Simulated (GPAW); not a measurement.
## LiTaO3 (R3c): G0W0 with GPAW, start to end

How does a plane-wave GW calculation on LiTaO3 (R3c) run from the first input to the gap?

Calculated with GPAW 26.7.0; LDA and many-body steps on it, plane waves.

## Step 1: Set-up

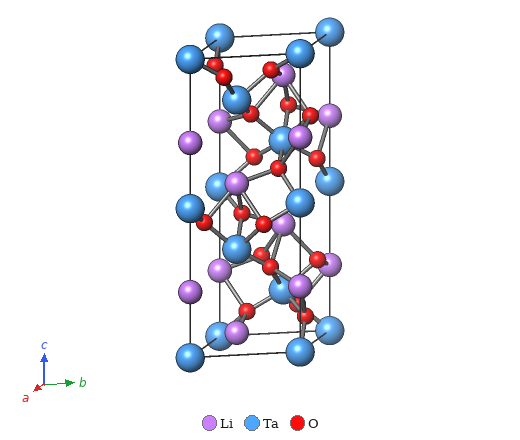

The starting structure, seen slightly off an axis (lithium purple, tantalum blue, oxygen red). This picture shows the conventional cell, with its axes. Bonds to atoms that aren't drawn are left out. Some periodic images of atoms are drawn too.

Structure file:

```cif
data_structure
_symmetry_space_group_name_H-M 'P 1'
_symmetry_Int_Tables_number 1
_cell_length_a 5.4738
_cell_length_b 5.4738
_cell_length_c 5.4738
_cell_angle_alpha 56.171
_cell_angle_beta 56.171
_cell_angle_gamma 56.171
_cell_volume 105.69
loop_
_atom_site_label
_atom_site_type_symbol
_atom_site_fract_x
_atom_site_fract_y
_atom_site_fract_z
_atom_site_occupancy
Li1 Li 0.28080 0.28080 0.28080 1
Li2 Li 0.78080 0.78080 0.78080 1
Ta3 Ta 0.00090 0.00090 0.00090 1
Ta4 Ta 0.50090 0.50090 0.50090 1
O5 O 0.11927 0.36370 0.72643 1
O6 O 0.72643 0.11927 0.36370 1
O7 O 0.36370 0.72643 0.11927 1
O8 O 0.22643 0.86370 0.61927 1
O9 O 0.86370 0.61927 0.22643 1
O10 O 0.61927 0.22643 0.86370 1
```

The cell and positions come from the Crystallography Open Database and are kept as given unless a step says otherwise. Spin-orbit coupling is left out unless a step names it.

## Step 2: Ground state

This step: GPAW 26.7.0; DFT, LDA, plane waves, PAW.

The ground-state density comes first.

run.py

```python
import json
import numpy as np
from gpaw.mpi import world
from ase import Atoms
from gpaw import GPAW, PW, FermiDirac

atoms = Atoms(['Li', 'Li', 'Ta', 'Ta', 'O', 'O', 'O', 'O', 'O', 'O'],
    cell=[[2.5770000000, 1.4878316437, 4.5943333333],
      [-2.5770000000, 1.4878316437, 4.5943333333],
      [0.0000000000, -2.9756632874, 4.5943333333]],
    scaled_positions=[[0.2808000000, 0.2808000000, 0.2808000000],
      [0.7808000000, 0.7808000000, 0.7808000000],
      [0.0009000000, 0.0009000000, 0.0009000000],
      [0.5009000000, 0.5009000000, 0.5009000000],
      [0.1192700000, 0.3637000000, 0.7264300000],
      [0.7264300000, 0.1192700000, 0.3637000000],
      [0.3637000000, 0.7264300000, 0.1192700000],
      [0.2264300000, 0.8637000000, 0.6192700000],
      [0.8637000000, 0.6192700000, 0.2264300000],
      [0.6192700000, 0.2264300000, 0.8637000000]],
    pbc=(True, True, True))
calc = GPAW(mode=PW(600),
    xc='LDA',
    kpts={'size': (6, 6, 6), 'gamma': True},
    occupations=FermiDirac(0.001),
    nbands=-11,
    convergence={'density': 1e-6, 'bands': -3},
    maxiter=100,
    txt='gs.txt')
atoms.calc = calc
res = {'energy': atoms.get_potential_energy()}
kpts = calc.get_ibz_k_points()
res['kpts'] = kpts
res['eigenvalues'] = [calc.get_eigenvalues(kpt=k) for k in range(len(kpts))]
res['n_electrons'] = calc.get_number_of_electrons()
calc.write('gs.gpw')

if world.rank == 0:
    with open('result.json', 'w') as f:
        json.dump(res, f, default=lambda x: x.tolist())
```

On the command line:

```sh
mpirun -n 4 gpaw python run.py
```

Numbers of over 12 decimals in the logs are rounded to 6 here.

The program printed:

```text
__  _  _
 | _ |_)|_||  |
 |__||  | ||/\| - 26.7.0

Input parameters:
  mode=PW(ecut=600.0),
  convergence={'density': 1e-06, 'bands': -3},
  kpts=MonkhorstPack(size=(6, 6, 6), gamma=True),
  maxiter=100,
  nbands=-11,
  occupations=Occupations(name='fermi-dirac', width=0.001, fixmagmom=False),
  xc=XC(name='LDA')
  [... matrices ...]
Diagonalizing LCAO Hamiltonian
Converting LCAO to pw mode

            Li

               O
        O
            TaO
          O
                O
          O
            Li

            Ta

Atoms  # Å, Bohr magnetons
|   | symbol |         x |         y |         z |    initial magnetic moments |
| 0 |     Li |  0.000000 |  0.000000 |  3.870266 | ( 0.0000,  0.0000,  0.0000) |
| 1 |     Li | -0.000000 |  0.000000 | 10.761766 | ( 0.0000,  0.0000,  0.0000) |
| 2 |     Ta | -0.000000 | -0.000000 |  0.012405 | ( 0.0000,  0.0000,  0.0000) |
| 3 |     Ta |  0.000000 | -0.000000 |  6.903905 | ( 0.0000,  0.0000,  0.0000) |
| 4 |      O | -0.629896 | -1.443033 |  5.556387 | ( 0.0000,  0.0000,  0.0000) |
| 5 |      O |  1.564651 |  0.176010 |  5.556387 | ( 0.0000,  0.0000,  0.0000) |
| 6 |      O | -0.934755 |  1.267023 |  5.556387 | ( 0.0000,  0.0000,  0.0000) |
| 7 |      O | -1.642245 | -0.220809 |  7.853553 | ( 0.0000,  0.0000,  0.0000) |
| 8 |      O |  0.629896 |  1.532630 |  7.853553 | ( 0.0000,  0.0000,  0.0000) |
| 9 |      O |  1.012349 | -1.311821 |  7.853553 | ( 0.0000,  0.0000,  0.0000) |

Unit cell  # Å
| periodic |         x |         y |        z |  lengths |    angles |
|      yes |  2.577000 |  1.487832 | 4.594333 | 5.473799 | 56.170950 |
|      yes | -2.577000 |  1.487832 | 4.594333 | 5.473799 | 56.170950 |
|      yes |  0.000000 | -2.975663 | 4.594333 | 5.473799 | 56.170950 |

Number of symmetries: 3
Symmetry operations  # r_c * U_cc + t_c -> r_c
|   | kind |            matrix            |
| 0 |  E   |  1, 0, 0,  0, 1, 0,  0, 0, 1 |
| 1 |  C3  |  0, 1, 0,  0, 0, 1,  1, 0, 0 |
| 2 |  C3  |  0, 0, 1,  1, 0, 0,  0, 1, 0 |

BZ-sampling:
  Number of BZ points: 216
  Number of IBZ points: 40

  Monkhorst-Pack size: [6, 6, 6]
  Monkhorst-Pack shift: [0.083333, 0.083333, 0.083333]

K-points  # in reciprocal-cell coordinates
|     |                                coordinates |     weight |
|   0 | (  0.00000000,   0.00000000,   0.00000000) | 0.00462963 |
|   1 | (  0.16666667,   0.00000000,  -0.16666667) | 0.02777778 |
|   2 | (  0.16666667,   0.00000000,   0.00000000) | 0.02777778 |
|   3 | (  0.16666667,   0.16666667,  -0.16666667) | 0.02777778 |
|   4 | (  0.16666667,   0.16666667,   0.00000000) | 0.02777778 |
|   5 | (  0.16666667,   0.16666667,   0.16666667) | 0.00925926 |
|   6 | (  0.33333333,  -0.16666667,  -0.33333333) | 0.02777778 |
|   7 | (  0.33333333,  -0.16666667,  -0.16666667) | 0.02777778 |
|   8 | (  0.33333333,  -0.16666667,   0.00000000) | 0.02777778 |
|   9 | (  0.33333333,  -0.16666667,   0.16666667) | 0.02777778 |
| ... |                                            |            |
|  39 | (  0.50000000,   0.50000000,   0.50000000) | 0.00462963 |

Plane wave coefficients: 3549
Cutoff: 600.0 eV

Spin-components: 1 (collinear spins)
Bands:           43
Projectors:      48
Spin-degeneracy: 2
Datatype:        complex128

  Storage: CPU
  Wave functions: 97_613_440 bytes (24_403_360 per core)
  Projectors: 74_912_640 bytes (18_728_160 per core)
  [... matrices ...]
Parallelization:
  kpt:    4
  domain: 1
  band:   1

Density:
  Valence electrons: 64.0
  Components: 1
  Grid points: [32 32 32]
  Charge: 0.0  # |e|

Potential:
  Grid points: [32 32 32]

species:
  Li:
    name:    Lithium
    Z:       3.0
    valence: 1
    core:    2
    charge:  0.0  # [|e|]
    compensation charges:
      type: gauss
      rc: 0.33  # [Å]
      lmax: 2
    cutoffs:
      filter: 1.91  # [Å]
      core: 2.55  # [Å]
    projectors
    | kind |    occ | energy [eV] | rcut [Å] |
    |   2s |  1.000 |      -2.874 |    1.058 |
    |   2p |  0.000 |      -1.126 |    1.058 |
    |    s |        |      24.338 |    1.058 |

    Using partial waves for Li as LCAO basis

  Ta:
    name:    Tantalum
    Z:       73.0
    valence: 13
    core:    60
    charge:  0.0  # [|e|]
    compensation charges:
      type: gauss
      rc: 0.42  # [Å]
      lmax: 2
    cutoffs:
      filter: 2.36  # [Å]
      core: 3.45  # [Å]
    projectors
    | kind |    occ | energy [eV] | rcut [Å] |
    |   5s |  2.000 |     -72.979 |    1.365 |
    |   6s |  2.000 |      -5.599 |    1.365 |
    |   5p |  6.000 |     -39.590 |    1.349 |
    |   6p |  0.000 |      -1.483 |    1.349 |
    |   5d |  3.000 |      -3.794 |    1.307 |
    |    d |        |      23.417 |    1.307 |

    Using partial waves for Ta as LCAO basis

  O:
    name:    Oxygen
    Z:       8.0
    valence: 6
    core:    2
    charge:  0.0  # [|e|]
    compensation charges:
      type: gauss
      rc: 0.21  # [Å]
      lmax: 2
    cutoffs:
      filter: 1.17  # [Å]
      core: 0.83  # [Å]
    projectors
    | kind |    occ | energy [eV] | rcut [Å] |
    |   2s |  2.000 |     -23.752 |    0.688 |
    |   2p |  4.000 |      -9.195 |    0.598 |
    |    s |        |       3.459 |    0.688 |
    |    p |        |      18.016 |    0.598 |
    |    d |        |       0.000 |    0.619 |

    Using partial waves for O as LCAO basis

Reference energy: -860411.305165  # eV

eigensolver:
  PPCG
  Converge bands: -3
  niter=2

density mixing:
  MSR1-Mixer
  Pratt-step length: 0.05
  Maximum mixing coefficient: 0.75
  Old densities: 10
  SVD Regularization: 0.005
  Good broyden scale: 1.0
  Trust region scale: 1.0
  Backstep threshold: 4.0
  History deletion threshold: 6.0
  Fourier metric: weight=20.0, sigma=0.015

occupation numbers:
  Fermi-Dirac:
    width: 0.0010  # eV

poisson solver:
  ecut: 4800.0  # eV

xc functional:
  name: None

Initialization done in: 4.125 s

convergence criteria:
- Maximum integral of absolute [dens]ity change: 1e-06 electrons / valence electron
- Maximum [total energy] change in last 3 cyles: 0.0005 eV / valence electron
- Maximum integral of absolute [eigenst]ate change: 4e-08 eV^2 / valence electron
maximum number of iterations: 100

SCF iterations
|iter     |     time |      energy | eigst |  dens |
|iter:   1|  | -100.347420 | +0.54 |       |
|iter:   2|  |  -97.170897 | -0.86 | -0.78 |
|iter:   3|  |  -89.353132 | +0.36 | -0.84 |
|iter:   4|  |  -89.235598 | -1.17 | -1.48 |
|iter:   5|  |  -89.209224 | -1.59 | -1.72 |
|iter:   6|  |  -89.206778c| -2.23 | -2.65 |
|iter:   7|  |  -89.206674c| -2.59 | -3.11 |
|iter:   8|  |  -89.206675c| -2.99 | -3.72 |
|iter:   9|  |  -89.206673c| -3.19 | -4.11 |
|iter:  10|  |  -89.206673c| -3.48 | -4.48 |
|iter:  11|  |  -89.206673c| -3.72 | -5.33 |
|iter:  12|  |  -89.206673c| -3.90 | -5.68 |
|iter:  13|  |  -89.206673c| -4.07 | -6.14c|
|iter:  14|  |  -89.206673c| -4.28 | -6.67c|
|iter:  15|  |  -89.206673c| -4.47 | -7.32c|
|iter:  16|  |  -89.206673c| -4.75 | -8.04c|
|iter:  17|  |  -89.206673c| -4.94 | -8.64c|
|iter:  18|  |  -89.206673c| -5.11 | -9.28c|
|iter:  19|  |  -89.206673c| -5.32 | -9.91c|
|iter:  20|  |  -89.206673c| -5.58 |-10.51c|
|iter:  21|  |  -89.206673c| -5.77 |-10.68c|
|iter:  22|  |  -89.206673c| -6.14 |-11.39c|
|iter:  23|  |  -89.206673c| -6.33 |-11.68c|
|iter:  24|  |  -89.206673c| -6.83 |-12.03c|
|iter:  25|  |  -89.206673c| -6.95 |-12.24c|
|iter:  26|  |  -89.206673c| -7.40c|-12.64c|

Converged in 26 steps
SCF loop duration: 32.887 s (1.265 s/step)
Energy contributions relative to reference atoms: (reference = -860411.305165)
  [... matrices ...]
Energy contributions:
  Kinetic:          70.500078
  Coulomb:         -83.294893
  Zero:              0.676918
  External:          0.000000
  Xc:              -77.088775
  Entropy:          -0.000000
  Spinorbit:         0.000000
  ----------------------------
  Free energy:     -89.206673
  Extrapolated:    -89.206673

dipole moment: (-0.000000, 0.000000, -51.510180)  # |e|*Ang

Fermi level: 5.645
Eigenvalues  # (at kpt = [0.000, 0.000, 0.000])
| band index |      eig [eV] | occ [0-2] |
|          0 |       -62.660 |     2.000 |
|        ... |               |           |
|         24 |         3.262 |     2.000 |
|         25 |         3.361 |     2.000 |
|         26 |         3.361 |     2.000 |
|         27 |         3.551 |     2.000 |
|         28 |         3.551 |     2.000 |
|         29 |         3.657 |     2.000 |
|         30 |         4.025 |     2.000 |
|         31 |         4.025 |     2.000 |
|         32 |         7.796 |     0.000 |
[...]
|         36 |         9.882 |     0.000 |
|         37 |        10.417 |     0.000 |
|         38 |        10.880 |     0.000 |
|         39 |        12.989 |     0.000 |
|        ... |               |           |
|         42 |        15.438 |     0.000 |

Gap: 3.749 eV
Transition (v -> c):
  (s=0, k=5, n=31, [0.17, 0.17, 0.17]) -> (s=0, k=0, n=32, [0.00, 0.00, 0.00])
Direct/indirect transitions are different
Direct gap: 3.771 eV
Transition at: (s=0, k=0, n=31, [0.00, 0.00, 0.00])
# Writing to gs.gpw (mode='')
  [... matrices ...]
```

Elapsed: 39 s, on 4 MPI ranks of Intel Xeon 6975P-C (Granite Rapids), shared host; peak memory 1.1 GiB; 2.6 min of CPU time.

This step gave:

| Quantity | Value |
| --- | --- |
| total energy | -89.2067 eV |
| gap | 3.749 eV |
| k of the valence top | 0.1667, 0.1667, 0.1667 |
| k of the conduction bottom | 0, 0, 0 |
| least direct gap | 3.771 eV |

The gap is indirect, with the least direct gap 0.02 eV higher.

## Step 3: Bands along the symmetry lines

Levels along a band path, at the cheap level, show where the edges lie and whether the meshes to come will hold them.

run.py

```python
import json
import numpy as np
from gpaw.mpi import world
from gpaw import GPAW

path = [[0.000000, 0.000000, 0.000000],
    [-0.062500, -0.062500, -0.062500],
    [-0.125000, -0.125000, -0.125000],
    [-0.187500, -0.187500, -0.187500],
    [-0.250000, -0.250000, -0.250000],
    [-0.312500, -0.312500, -0.312500],
    [-0.375000, -0.375000, -0.375000],
    [-0.437500, -0.437500, -0.437500],
    [-0.500000, -0.500000, -0.500000],
    [-0.500000, -0.467073, -0.532927],
    [-0.500000, -0.434145, -0.565855],
    [-0.500000, -0.401218, -0.598782],
    [-0.500000, -0.368291, -0.631709],
    [-0.500000, -0.335364, -0.664636],
    [-0.500000, -0.302436, -0.697564],
    [-0.500000, -0.269509, -0.730491],
    [-0.500000, -0.236582, -0.763418],
    [-0.236582, 0.236582, -0.500000],
    [-0.207009, 0.207009, -0.500000],
    [-0.177436, 0.177436, -0.500000],
    [-0.147864, 0.147864, -0.500000],
    [-0.118291, 0.118291, -0.500000],
    [-0.088718, 0.088718, -0.500000],
    [-0.059145, 0.059145, -0.500000],
    [-0.029573, 0.029573, -0.500000],
    [0.000000, 0.000000, -0.500000],
    [0.000000, 0.000000, -0.437500],
    [0.000000, 0.000000, -0.375000],
    [0.000000, 0.000000, -0.312500],
    [0.000000, 0.000000, -0.250000],
    [0.000000, 0.000000, -0.187500],
    [0.000000, 0.000000, -0.125000],
    [0.000000, 0.000000, -0.062500],
    [0.000000, 0.000000, 0.000000],
    [0.000000, 0.046036, -0.046036],
    [0.000000, 0.092073, -0.092073],
    [0.000000, 0.138109, -0.138109],
    [0.000000, 0.184145, -0.184145],
    [0.000000, 0.230182, -0.230182],
    [0.000000, 0.276218, -0.276218],
    [0.000000, 0.322255, -0.322255],
    [-0.000000, 0.368291, -0.368291],
    [-0.368291, 0.000000, -0.631709],
    [-0.384755, 0.000000, -0.615245],
    [-0.401218, 0.000000, -0.598782],
    [-0.417682, 0.000000, -0.582318],
    [-0.434145, 0.000000, -0.565855],
    [-0.450609, 0.000000, -0.549391],
    [-0.467073, 0.000000, -0.532927],
    [-0.483536, 0.000000, -0.516464],
    [-0.500000, 0.000000, -0.500000],
    [-0.437500, 0.000000, -0.437500],
    [-0.375000, 0.000000, -0.375000],
    [-0.312500, 0.000000, -0.312500],
    [-0.250000, 0.000000, -0.250000],
    [-0.187500, 0.000000, -0.187500],
    [-0.125000, 0.000000, -0.125000],
    [-0.062500, 0.000000, -0.062500],
    [0.000000, 0.000000, 0.000000]]
calc = GPAW('gs.gpw').fixed_density(kpts=path,
    symmetry='off',
    nbands=42,
    convergence={'bands': 38},
    txt='bands.txt')
res = {}
kpts = calc.get_ibz_k_points()
res['kpts'] = kpts
res['eigenvalues'] = [calc.get_eigenvalues(kpt=k) for k in range(len(kpts))]
res['n_electrons'] = calc.get_number_of_electrons()

if world.rank == 0:
    with open('result.json', 'w') as f:
        json.dump(res, f, default=lambda x: x.tolist())
```

On the command line:

```sh
mpirun -n 4 gpaw python run.py
```

The program printed:

```text
Diagonalizing LCAO Hamiltonian
Converting LCAO to pw mode
convergence criteria:
- Maximum integral of absolute [eigenst]ate change: 4e-08 eV^2 / valence electron
maximum number of iterations: 100

SCF iterations
|iter     |     time |      energy | eigst |  dens |
|iter:   1|  |             | +0.25 |       |
|iter:   2|  |             | -1.27 |       |
|iter:   3|  |             | -2.43 |       |
[...]
|iter:  10|  |             | -6.59 |       |
|iter:  11|  |             | -7.14 |       |
|iter:  12|  |             | -7.50c|       |
SCF steps: 12
  __  _  _
 | _ |_)|_||  |
 |__||  | ||/\| - 26.7.0

Input parameters:
  mode=PW(ecut=600.0),
  convergence={'bands': 38},
  gpts=array([32, 32, 32]),
  kpts=KPoints(kpts=array([[ 0.      ,  0.      ,  0.      ],
         [-0.0625  , -0.0625  , -0.0625  ],
         [-0.125   , -0.125   , -0.125   ],
         [-0.1875  , -0.1875  , -0.1875  ],
[...]
[-0.5     , -0.467073, -0.532927],
         [-0.5     , -0.434145, -0.565855],
         [-0.5     , -0.401218, -0.598782],
[...]
[-0.5     , -0.236582, -0.763418],
         [-0.236582,  0.236582, -0.5     ],
         [-0.207009,  0.207009, -0.5     ],
         [-0.177436,  0.177436, -0.5     ],
[...]
[-0.059145,  0.059145, -0.5     ],
         [-0.029573,  0.029573, -0.5     ],
         [ 0.      ,  0.      , -0.5     ],
         [ 0.      ,  0.      , -0.4375  ],
         [ 0.      ,  0.      , -0.375   ],
[...]
[ 0.      ,  0.      , -0.0625  ],
         [ 0.      ,  0.      ,  0.      ],
         [ 0.      ,  0.046036, -0.046036],
         [ 0.      ,  0.092073, -0.092073],
         [ 0.      ,  0.138109, -0.138109],
         [ 0.      ,  0.184145, -0.184145],
         [ 0.      ,  0.230182, -0.230182],
         [ 0.      ,  0.276218, -0.276218],
         [ 0.      ,  0.322255, -0.322255],
         [-0.      ,  0.368291, -0.368291],
         [-0.368291,  0.      , -0.631709],
         [-0.384755,  0.      , -0.615245],
         [-0.401218,  0.      , -0.598782],
[...]
[-0.467073,  0.      , -0.532927],
         [-0.483536,  0.      , -0.516464],
[...]
[-0.125   ,  0.      , -0.125   ],
         [-0.0625  ,  0.      , -0.0625  ],
         [ 0.      ,  0.      ,  0.      ]])),
  maxiter=100,
  nbands=42,
  occupations=Occupations(name='fermi-dirac', width=0.001, fixmagmom=False),
  parallel={},
  symmetry=Symmetry(point_group=False, time_reversal=False),
  xc=XC(name='LDA')
```

The job ended after 29 s (4 MPI ranks; peak memory 1.2 GiB; 1.9 min of CPU time).

This step gave:

- gap: 3.751 eV
- k of the valence top: -0.125, -0.125, -0.125
- k of the conduction bottom: 0, 0, 0
- least direct gap: 3.771 eV

The gap is 3.751 eV, +0.001 eV from the run before at this level.

The electronic bands at the labelled points (eV, zero at the top of the highest filled band):

```
     point  band 29  band 30  band 31  band 32  band 33  band 34  band 35  band 36
         Γ    -0.49    -0.39    -0.02    -0.02     3.75     3.75     4.11     5.84
         T    -0.30    -0.30    -0.30    -0.30     5.13     5.13     5.43     5.43
        H2    -0.70    -0.70    -0.31    -0.31     4.32     4.32     5.18     5.18
jump to H0    -0.70    -0.70    -0.31    -0.31     4.32     4.32     5.18     5.18
         L    -0.36    -0.36    -0.24    -0.24     4.55     4.55     5.23     5.23
         Γ    -0.49    -0.39    -0.02    -0.02     3.75     3.75     4.11     5.84
        S0    -0.84    -0.53    -0.45    -0.15     3.95     4.49     5.16     5.22
jump to S2    -0.84    -0.53    -0.45    -0.15     3.95     4.49     5.16     5.22
         F    -0.89    -0.59    -0.45    -0.26     3.82     4.47     5.08     5.16
         Γ    -0.49    -0.39    -0.02    -0.02     3.75     3.75     4.11     5.84
```

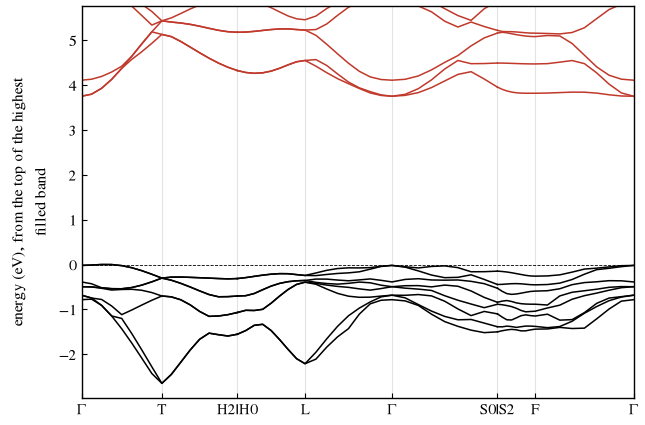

Electronic bands along the path; lines of filled and empty bands in two colours.

## Step 4: Empty states on the mesh, 4×4×4 mesh, 94 bands

The sums over transitions need many empty states on a uniform mesh; this step solves for them.

run.py

```python
import json
import numpy as np
from gpaw.mpi import world
from gpaw import GPAW

calc = GPAW('gs.gpw').fixed_density(kpts={'size': (4, 4, 4), 'gamma': True},
    nbands=109,
    convergence={'bands': 94},
    txt='nscf.txt')
calc.write('full.gpw', mode='all')
res = {}
kpts = calc.get_ibz_k_points()
res['kpts'] = kpts
res['eigenvalues'] = [calc.get_eigenvalues(kpt=k) for k in range(len(kpts))]
res['n_electrons'] = calc.get_number_of_electrons()

if world.rank == 0:
    with open('result.json', 'w') as f:
        json.dump(res, f, default=lambda x: x.tolist())
```

On the command line:

```sh
mpirun -n 4 gpaw python run.py
```

The program printed:

```text
Diagonalizing LCAO Hamiltonian
Converting LCAO to pw mode
convergence criteria:
- Maximum integral of absolute [eigenst]ate change: 4e-08 eV^2 / valence electron
maximum number of iterations: 100

SCF iterations
|iter     |     time |      energy | eigst |  dens |
|iter:   1|  |             | +3.36 |       |
|iter:   2|  |             | +2.06 |       |
|iter:   3|  |             | +0.96 |       |
[...]
|iter:  11|  |             | -6.20 |       |
|iter:  12|  |             | -7.10 |       |
|iter:  13|  |             | -7.47c|       |
SCF steps: 13
  __  _  _
 | _ |_)|_||  |
 |__||  | ||/\| - 26.7.0

Input parameters:
  mode=PW(ecut=600.0),
  convergence={'bands': 94},
  gpts=array([32, 32, 32]),
  kpts=MonkhorstPack(size=(4, 4, 4), gamma=True),
  maxiter=100,
  nbands=109,
  occupations=Occupations(name='fermi-dirac', width=0.001, fixmagmom=False),
  parallel={},
  xc=XC(name='LDA')
# Writing to full.gpw (mode='all')
  [... matrices ...]

timing:  # [seconds]
  Total: 0.103  # ━━━━━━━━━━━━━━━━━━━━━━━━━━━━━━━━━━━━━━━━━━━━━━━━━━━━━━━━━━━
```

Elapsed: 24 s, on 4 MPI ranks; peak memory 1.2 GiB; 94 s of CPU time.

Numbers from this step:

```
gap                                                           : 3.771 eV
k of the valence top                                          : 0, 0, 0
k of the conduction bottom                                    : 0, 0, 0
least direct gap                                              : 3.771 eV
k points computed                                             : 14
lowest point of the top converged band, above the valence top : 36.02 eV
```

On this mesh the gap is 3.771 eV.

(Part 1 of 2 ends here.)

[Paths, hosts, dates, memory and timing lines, banners, echoed tables and standing remarks are left out of the program output.]

[Logs are printed without paths, hosts, clocks, repeated set-up lines and the standing remarks that a program may print on its own settings, such as how far it seeks lower states.]

[Runs of the session that timed out or met a known fault of the program may be left out.]

[Hosts, paths, dates, database ids (printed as entryN), source tags and the programs' standing remarks are cut or masked in the printed files.]
